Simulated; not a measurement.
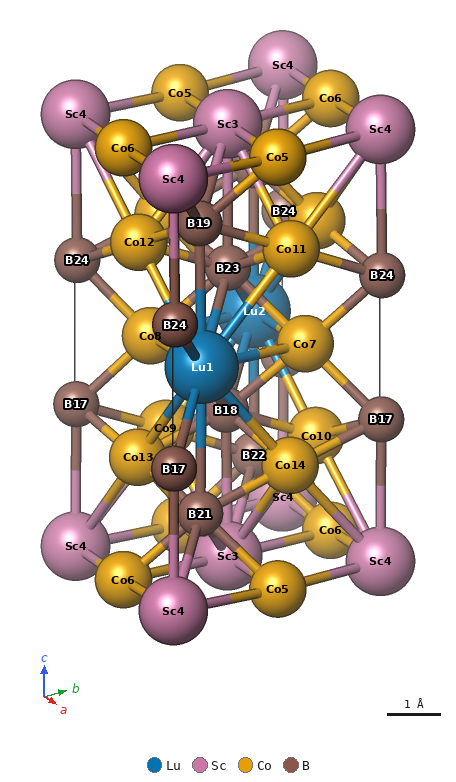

The input geometry (ball-and-stick view of the cell of the calculation, seen slightly off an axis; atoms are numbered from 1 in the order of the input). An atom can appear more than once, as a periodic image.

**Geometry relaxation, with input and output: LuScCo$_{6}$B$_{4}$ (part 1 of 3)**

- system: LuScCo$_{6}$B$_{4}$ (24 atoms in the cell)
- method: DFT PBEsol, scalar-relativistic, plane waves, PAW, no spin polarisation

The structure derives from an entry of the Crystallography Open Database. It belongs to a series of runs on one base structure; here: 2 Lu, 2 Sc on the 4 sites of Lu, cell and atoms relaxed. Figures and captions count atoms from 1; the log counts them from 0 in places.

## Input file
```yaml
crystal:
  lattice:
    - [-4.8597489298, 2.8e-09, 2.9623656583]
    - [4.8597489298, -2.8e-09, 2.9623656583]
    - [4.8e-09, 8.4173320584, 0.0]
  atoms:
    - { symbol: Lu, position: [0.7578625127, 0.2540655746, 0.5035759936] }
    - { symbol: Lu, position: [0.2445196313, 0.747368851, 0.5003259217] }
    - { symbol: Sc, position: [0.4982944895, 0.5018273831, -0.000768796] }
    - { symbol: Sc, position: [0.0016078277, 0.0020759392, 0.0042688187] }
    - { symbol: Co, position: [0.0012294728, 0.5067535262, -0.0033977254] }
    - { symbol: Co, position: [0.5056053401, -0.0044437436, 0.0026563452] }
    - { symbol: Co, position: [0.7541449554, 0.7552444211, 0.499435584] }
    - { symbol: Co, position: [0.2471897134, 0.2484249927, 0.5001023861] }
    - { symbol: Co, position: [0.1221934012, 0.3810673152, 0.2516562868] }
    - { symbol: Co, position: [0.6170001523, 0.8706818335, 0.2529968225] }
    - { symbol: Co, position: [0.8784335554, 0.6289946078, 0.7521721589] }
    - { symbol: Co, position: [0.376712328, 0.1300732938, 0.7492716029] }
    - { symbol: Co, position: [0.3767016942, 0.1251475826, 0.2521317813] }
    - { symbol: Co, position: [0.8795718301, 0.6233758258, 0.2513802574] }
    - { symbol: Co, position: [0.117488799, 0.369506096, 0.7462716227] }
    - { symbol: Co, position: [0.6231026051, 0.8731229563, 0.7512747194] }
    - { symbol: B, position: [0.0055678207, 0.0039095189, 0.333242591] }
    - { symbol: B, position: [0.4924039755, 0.4966177963, 0.3367193791] }
    - { symbol: B, position: [0.7501616842, 0.2466102103, 0.8355744245] }
    - { symbol: B, position: [0.2452728402, 0.7469995059, 0.8370307858] }
    - { symbol: B, position: [0.7517656232, 0.2498553388, 0.1632768552] }
    - { symbol: B, position: [0.2459648317, 0.7498350479, 0.1669020202] }
    - { symbol: B, position: [0.498937174, 0.5035473653, 0.6661389699] }
    - { symbol: B, position: [0.0054375199, 0.0087308064, 0.6664387417] }
basis:
  ecutwfc: 420
kpoints:
  mp_grid: { grid: [4, 4, 4] }
hamiltonian:
  xc: pbesol
scf:
  occupations: { method: gaussian, width: 0.05 }
output:
  forces: true
  stress: true
  eigenvalues: true
  write_density: true
  write_potential: true
  elf: true
  volumetric_format: npy
relax:
  adjacent_minimum: "off"
  f_tol: 0.03
  max_steps: 45
  cell: { stress_tol: 0.2 }
```

Launch command:
```bash
dft run input.yaml --threads 8 --pin off --max-ram 14336MiB --backend cpu --events-out ev --progress --plain --runs-dir out
```

## The program's output
```
Engine: dft, aarch64-unknown-linux-gnu
Pseudopotentials: kind: paw
Pseudopotential: Lu, paw, valence charge 25, recommended cutoff 420 eV (normal), Lu.paw
Pseudopotential: Sc, paw, valence charge 11, recommended cutoff 420 eV (normal), Sc.paw
Pseudopotential: Co, paw, valence charge 17, recommended cutoff 420 eV (normal), Co.paw
Pseudopotential: B, paw, valence charge 3, recommended cutoff 420 eV (normal), B.paw
Functional definition: PBEsol
  exchange = pbesol_x
  correlation = pbesol_c
Crystal: 24 atoms, lattice volume = 242.358 Å³
Basis set: ecut = 420 eV, 4725 PW (Γ), exchange–correlation on 80×80×120 points (8 copies of the dense FFT grid, shifted against one another)
Bands: 180, of which v1, the nominal top of the filled ones, is band 150 counted from 1 (149 counted from 0)
Symmetry: 1 space group operations
Space group: P1 (ITA 1), of the structure as read, at distance tolerance 6.2e-5 Å
k-points: 36 of 64 (time reversal used)
Non-local potential: Lu, projectors of the file, l = 0: 3, l = 1: 2, l = 2: 2, l = 3: 3
Non-local potential: Sc, projectors of the file, l = 0: 3, l = 1: 2, l = 2: 3, l = 3: 1
Non-local potential: Co, projectors of the file, l = 0: 3, l = 1: 2, l = 2: 3, l = 3: 1
Non-local potential: B, projectors of the file, l = 0: 2, l = 1: 2, l = 2: 1
PAW form: soft (Blöchl's): semilocal exchange-correlation on the pseudo side does not see the compensation charge
PAW frozen core: Lu, regenerated for the run's functional, and the local potential with it (the file was generated under x = pbe(κ = 0.804, μ = 0.2195149727645171), c = pbe(β = 0.06672455060314922))
PAW frozen core: Sc, regenerated for the run's functional, and the local potential with it (the file was generated under x = pbe(κ = 0.804, μ = 0.2195149727645171), c = pbe(β = 0.06672455060314922))
PAW frozen core: Co, regenerated for the run's functional, and the local potential with it (the file was generated under x = pbe(κ = 0.804, μ = 0.2195149727645171), c = pbe(β = 0.06672455060314922))
PAW frozen core: B, regenerated for the run's functional, and the local potential with it (the file was generated under x = pbe(κ = 0.804, μ = 0.2195149727645171), c = pbe(β = 0.06672455060314922))
PAW one-centre angular grid: Lu, 590 points (default); XC on 64 Gauss nodes
PAW one-centre angular grid: Sc, 590 points (default); XC on 64 Gauss nodes
PAW one-centre angular grid: Co, 590 points (default); XC on 64 Gauss nodes
PAW one-centre angular grid: B, 110 points (default); XC on 64 Gauss nodes
Initial density: superposition of atomic densities (neutral atoms: chi_scale 0, normalization atom), corrected by the library's trained network
Initial wavefunctions: pseudopotential atomic-orbital guess
Functional: x = pbesol(κ = 0.804, μ = 0.12345679012345678), c = pbesol(β = 0.046)
SCF iter   1: F=—  HF=-95797.226271 eV  |F-HF|=—  |Δ(HF+E_count)|=         —  Δρ=2.02e-2  dr2=5.94e-1  ethr=1.77e-3  ⟨swp⟩=5.4  Hψ=27620  notcnv=0  defer=85
preconditioner: auto → Kerker (q_TF=auto, 2.827 Å⁻¹)  [metal: Δε(μ)=0.009 eV  Ē_g=8.726 eV  σ=0.050 eV  W_gap=0.10  n_scr=96 (ndim 8)  ℏωp=33.4 eV  f_vac=0.000  D(μ)=14.35/eV (n_scr^D=138)]
SCF iter   2: F=—  HF=-95797.138069 eV  |F-HF|=—  |Δ(HF+E_count)|=   8.82e-2  Δρ=5.47e-3  dr2=5.03e-2  ethr=1.98e-4  ⟨swp⟩=3.0  Hψ=13110  notcnv=0  defer=825
SCF iter   3: F=—  HF=-95797.133012 eV  |F-HF|=—  |Δ(HF+E_count)|=   5.06e-3  Δρ=1.46e-3  dr2=5.68e-3  ethr=1.68e-5  ⟨swp⟩=2.0  Hψ=9650  notcnv=0  defer=825
SCF iter   4: F=—  HF=-95797.132959 eV  |F-HF|=—  |Δ(HF+E_count)|=   5.25e-5  Δρ=9.60e-4  dr2=2.16e-3  ethr=1.89e-6  ⟨swp⟩=3.1  Hψ=12179  notcnv=0  defer=825
SCF iter   5: F=—  HF=-95797.131970 eV  |F-HF|=—  |Δ(HF+E_count)|=   9.89e-4  Δρ=3.72e-4  dr2=4.80e-4  ethr=7.20e-7  ⟨swp⟩=3.0  Hψ=10976  notcnv=0  defer=825
SCF iter   6: F=—  HF=-95797.131930 eV  |F-HF|=—  |Δ(HF+E_count)|=   3.99e-5  Δρ=3.64e-4  dr2=2.30e-4  ethr=1.60e-7  ⟨swp⟩=2.0  Hψ=11807  notcnv=0  defer=825
SCF iter   7: F=—  HF=-95797.131931 eV  |F-HF|=—  |Δ(HF+E_count)|=   1.49e-6  Δρ=1.30e-4  dr2=2.96e-5  ethr=7.66e-8  ⟨swp⟩=2.0  Hψ=8572  notcnv=0  defer=825
SCF iter   8: F=—  HF=-95797.131973 eV  |F-HF|=—  |Δ(HF+E_count)|=   4.13e-5  Δρ=2.09e-5  dr2=1.80e-6  ethr=9.87e-9  ⟨swp⟩=2.1  Hψ=10491  notcnv=0  defer=825
SCF iter   9: F=—  HF=-95797.131972 eV  |F-HF|=—  |Δ(HF+E_count)|=   2.34e-7  Δρ=1.33e-5  dr2=3.44e-7  ethr=6.00e-10  ⟨swp⟩=2.7  Hψ=11877  notcnv=0  defer=825
SCF iter  10: F=—  HF=-95797.131972 eV  |F-HF|=—  |Δ(HF+E_count)|=   1.28e-7  Δρ=5.20e-6  dr2=5.67e-8  ethr=3.33e-11  ⟨swp⟩=19.8  Hψ=84097  notcnv=0
SCF iter  11: F=-95797.131972 eV  HF=-95797.131972 eV  |F-HF|=3.30e-9  |Δ(HF+E_count)|=   4.90e-8  Δρ=1.74e-6  dr2=7.29e-9  ethr=1.89e-11  ⟨swp⟩=12.2  Hψ=60677  notcnv=0
SCF 1 converged in 11 iterations: F = -95797.131972 eV  dr2 = 7.29e-9
  greatest PAW one-centre occupation: 1.000 electrons in one spin orbital (limit 2), on the Co atom at site 5 (counted from 0), in its partial waves of l = 0
relax step   1: F+E_penalty+E_count = -95797.13197221 eV  Δ(F+E_penalty+E_count) = +0.000e0 eV  max|allowed force component| = 1.063e0 eV/Å  Δτ_max = 0.0000 Å  P = +0.597 GPa  Ω = 242.358 Å³  (11 SCF iters, dr2 threshold 1.00e-7 eV, accepted)
Crystal: 24 atoms, lattice volume = 242.288 Å³
Basis set: ecut = 420 eV, 4733 PW (Γ), exchange–correlation on 80×80×120 points (8 copies of the dense FFT grid, shifted against one another)
Initial density: handed on by an earlier stage of this run
Initial wavefunctions: those handed on with the density
iter 1 solved again at ethr=6.15e-4 eV; its pass at ethr=3.10e-3 eV (dr2=1.84e0 eV) is discarded
SCF iter   1: F=—  HF=-95797.438305 eV  |F-HF|=—  |Δ(HF+E_count)|=         —  Δρ=2.21e-2  dr2=1.84e0  ethr=6.15e-4  ⟨swp⟩=2.5  Hψ=28546  notcnv=0
preconditioner: auto → Kerker (q_TF=auto, 2.827 Å⁻¹)  [metal: Δε(μ)=0.004 eV  Ē_g=8.728 eV  σ=0.050 eV  W_gap=0.05  n_scr=96 (ndim 8)  ℏωp=33.4 eV  f_vac=0.000  D(μ)=12.96/eV (n_scr^D=114)]
SCF iter   2: F=—  HF=-95797.295259 eV  |F-HF|=—  |Δ(HF+E_count)|=   1.43e-1  Δρ=1.06e-2  dr2=6.17e-1  ethr=6.13e-4  ⟨swp⟩=3.5  Hψ=11869  notcnv=0  defer=2
SCF iter   3: F=—  HF=-95797.223032 eV  |F-HF|=—  |Δ(HF+E_count)|=   7.22e-2  Δρ=3.49e-3  dr2=4.09e-2  ethr=2.06e-4  ⟨swp⟩=4.8  Hψ=13237  notcnv=0  defer=3
SCF iter   4: F=—  HF=-95797.221067 eV  |F-HF|=—  |Δ(HF+E_count)|=   1.96e-3  Δρ=1.78e-3  dr2=6.14e-3  ethr=1.36e-5  ⟨swp⟩=3.6  Hψ=17192  notcnv=0  defer=19
SCF iter   5: F=—  HF=-95797.217021 eV  |F-HF|=—  |Δ(HF+E_count)|=   4.05e-3  Δρ=7.91e-4  dr2=1.61e-3  ethr=2.05e-6  ⟨swp⟩=3.0  Hψ=13476  notcnv=0  defer=95
SCF iter   6: F=—  HF=-95797.215950 eV  |F-HF|=—  |Δ(HF+E_count)|=   1.07e-3  Δρ=3.38e-4  dr2=4.35e-4  ethr=5.37e-7  ⟨swp⟩=3.0  Hψ=11641  notcnv=0  defer=91
SCF iter   7: F=—  HF=-95797.215889 eV  |F-HF|=—  |Δ(HF+E_count)|=   6.17e-5  Δρ=1.11e-4  dr2=2.22e-5  ethr=1.45e-7  ⟨swp⟩=2.6  Hψ=10782  notcnv=0  defer=91
SCF iter   8: F=—  HF=-95797.215885 eV  |F-HF|=—  |Δ(HF+E_count)|=   3.50e-6  Δρ=3.13e-5  dr2=3.02e-6  ethr=7.39e-9  ⟨swp⟩=2.8  Hψ=10632  notcnv=0  defer=91
SCF iter   9: F=-95797.215884 eV  HF=-95797.215885 eV  |F-HF|=7.18e-7  |Δ(HF+E_count)|=   1.25e-7  Δρ=1.66e-5  dr2=6.95e-7  ethr=8.00e-10  ⟨swp⟩=17.8  Hψ=84033  notcnv=0
SCF 2 converged in 9 iterations: F = -95797.215884 eV  dr2 = 6.95e-7
relax step   2: F+E_penalty+E_count = -95797.21588429 eV  Δ(F+E_penalty+E_count) = -8.391e-2 eV  max|allowed force component| = 1.438e0 eV/Å  Δτ_max = 0.1140 Å  P = +0.423 GPa  Ω = 242.288 Å³  energy of the carried Pulay correction = +8.660e-5 eV  (9 SCF iters, dr2 threshold 2.40e-6 eV, accepted)
Crystal: 24 atoms, lattice volume = 242.394 Å³
iter 1 solved again at ethr=2.56e-4 eV; its pass at ethr=3.10e-3 eV (dr2=7.67e-1 eV) is discarded
SCF iter   1: F=—  HF=-95797.523957 eV  |F-HF|=—  |Δ(HF+E_count)|=         —  Δρ=1.46e-2  dr2=7.51e-1  ethr=2.56e-4  ⟨swp⟩=2.8  Hψ=29580  notcnv=0
preconditioner: auto → Kerker (q_TF=auto, 2.827 Å⁻¹)  [metal: Δε(μ)=0.001 eV  Ē_g=8.727 eV  σ=0.050 eV  W_gap=0.01  n_scr=96 (ndim 8)  ℏωp=33.4 eV  f_vac=0.000  D(μ)=14.64/eV (n_scr^D=138)]
SCF iter   2: F=—  HF=-95797.450774 eV  |F-HF|=—  |Δ(HF+E_count)|=   7.32e-2  Δρ=7.25e-3  dr2=2.72e-1  ethr=2.50e-4  ⟨swp⟩=3.6  Hψ=11149  notcnv=0
SCF iter   3: F=—  HF=-95797.412609 eV  |F-HF|=—  |Δ(HF+E_count)|=   3.82e-2  Δρ=2.54e-3  dr2=1.56e-2  ethr=9.06e-5  ⟨swp⟩=4.2  Hψ=14067  notcnv=0  defer=1
SCF iter   4: F=—  HF=-95797.413040 eV  |F-HF|=—  |Δ(HF+E_count)|=   4.31e-4  Δρ=1.27e-3  dr2=4.32e-3  ethr=5.20e-6  ⟨swp⟩=3.0  Hψ=16759  notcnv=0
SCF iter   5: F=—  HF=-95797.410438 eV  |F-HF|=—  |Δ(HF+E_count)|=   2.60e-3  Δρ=7.31e-4  dr2=1.01e-3  ethr=1.44e-6  ⟨swp⟩=3.1  Hψ=12519  notcnv=0  defer=41
SCF iter   6: F=—  HF=-95797.409628 eV  |F-HF|=—  |Δ(HF+E_count)|=   8.10e-4  Δρ=2.77e-4  dr2=2.45e-4  ethr=3.37e-7  ⟨swp⟩=3.0  Hψ=11572  notcnv=0  defer=41
SCF iter   7: F=—  HF=-95797.409580 eV  |F-HF|=—  |Δ(HF+E_count)|=   4.80e-5  Δρ=7.91e-5  dr2=1.37e-5  ethr=8.16e-8  ⟨swp⟩=2.7  Hψ=10655  notcnv=0  defer=41
SCF iter   8: F=-95797.409576 eV  HF=-95797.409578 eV  |F-HF|=2.53e-6  |Δ(HF+E_count)|=   2.05e-6  Δρ=2.63e-5  dr2=2.28e-6  ethr=8.00e-10  ⟨swp⟩=20.1  Hψ=93038  notcnv=0
SCF 3 converged in 8 iterations: F = -95797.409576 eV  dr2 = 2.28e-6
relax step   3: F+E_penalty+E_count = -95797.40957556 eV  Δ(F+E_penalty+E_count) = -1.937e-1 eV  max|allowed force component| = 3.706e-2 eV/Å  Δτ_max = 0.0727 Å  P = +0.078 GPa  Ω = 242.394 Å³  energy of the carried Pulay correction = -4.463e-5 eV  (8 SCF iters, dr2 threshold 2.40e-6 eV, accepted)
Crystal: 24 atoms, lattice volume = 242.520 Å³
iter 1 solved again at ethr=1.13e-6 eV; its pass at ethr=3.10e-3 eV (dr2=3.38e-3 eV) is discarded
SCF iter   1: F=—  HF=-95797.411638 eV  |F-HF|=—  |Δ(HF+E_count)|=         —  Δρ=1.40e-3  dr2=3.25e-3  ethr=1.13e-6  ⟨swp⟩=3.1  Hψ=33003  notcnv=0
preconditioner: auto → Kerker (q_TF=auto, 2.827 Å⁻¹)  [metal: Δε(μ)=0.001 eV  Ē_g=8.729 eV  σ=0.050 eV  W_gap=0.01  n_scr=96 (ndim 8)  ℏωp=33.4 eV  f_vac=0.000  D(μ)=14.03/eV (n_scr^D=126)]
SCF iter   2: F=—  HF=-95797.411122 eV  |F-HF|=—  |Δ(HF+E_count)|=   5.16e-4  Δρ=7.42e-4  dr2=1.28e-3  ethr=1.08e-6  ⟨swp⟩=1.0  Hψ=6480  notcnv=0
SCF iter   3: F=—  HF=-95797.410869 eV  |F-HF|=—  |Δ(HF+E_count)|=   2.52e-4  Δρ=1.69e-4  dr2=5.99e-5  ethr=4.25e-7  ⟨swp⟩=2.0  Hψ=11556  notcnv=0
SCF iter   4: F=—  HF=-95797.410962 eV  |F-HF|=—  |Δ(HF+E_count)|=   9.24e-5  Δρ=1.11e-4  dr2=2.56e-5  ethr=2.00e-8  ⟨swp⟩=3.0  Hψ=14564  notcnv=0
SCF iter   5: F=—  HF=-95797.410936 eV  |F-HF|=—  |Δ(HF+E_count)|=   2.60e-5  Δρ=3.86e-5  dr2=4.78e-6  ethr=8.52e-9  ⟨swp⟩=3.6  Hψ=11589  notcnv=0
SCF iter   6: F=—  HF=-95797.410934 eV  |F-HF|=—  |Δ(HF+E_count)|=   2.00e-6  Δρ=1.43e-5  dr2=6.40e-7  ethr=1.59e-9  ⟨swp⟩=3.0  Hψ=12959  notcnv=0
SCF iter   7: F=-95797.410934 eV  HF=-95797.410934 eV  |F-HF|=6.28e-8  |Δ(HF+E_count)|=   6.83e-8  Δρ=5.43e-6  dr2=6.32e-8  ethr=1.95e-10  ⟨swp⟩=17.1  Hψ=79191  notcnv=0
SCF 4 converged in 7 iterations: F = -95797.410934 eV  dr2 = 6.32e-8
  Residual-converged pass: ⟨swp⟩=1.1  Hψ=6628  notcnv=0  max |occ|·‖R‖ = 7.1e-9 eV (tolerance 1.0e-8 eV)  dr2=6.32e-8  dr2_onsite=2.28e-8  max |Δocc| = 3.7e-12
  greatest PAW one-centre occupation: 1.000 electrons in one spin orbital (limit 2), on the Co atom at site 4 (counted from 0), in its partial waves of l = 0
relax step   4: F+E_penalty+E_count = -95797.41093351 eV  Δ(F+E_penalty+E_count) = -1.358e-3 eV  max|allowed force component| = 1.239e-2 eV/Å  Δτ_max = 0.0092 Å  P = -0.055 GPa  Ω = 242.520 Å³  energy of the carried Pulay correction = -1.997e-4 eV  (7 SCF iters, dr2 threshold 5.86e-7 eV, accepted)
Crystal: 24 atoms, lattice volume = 242.454 Å³
iter 1 solved again at ethr=1.08e-7 eV; its pass at ethr=3.10e-3 eV (dr2=3.23e-4 eV) is discarded
```

Time and hardware: the PBEsol cell relaxation behind this (24 atoms in its input) needed 5.4 min of wall time on 8 threads of Arm Neoverse V2, with a peak memory of 2.7 GiB. The host was shared with other jobs. The program was a development build.
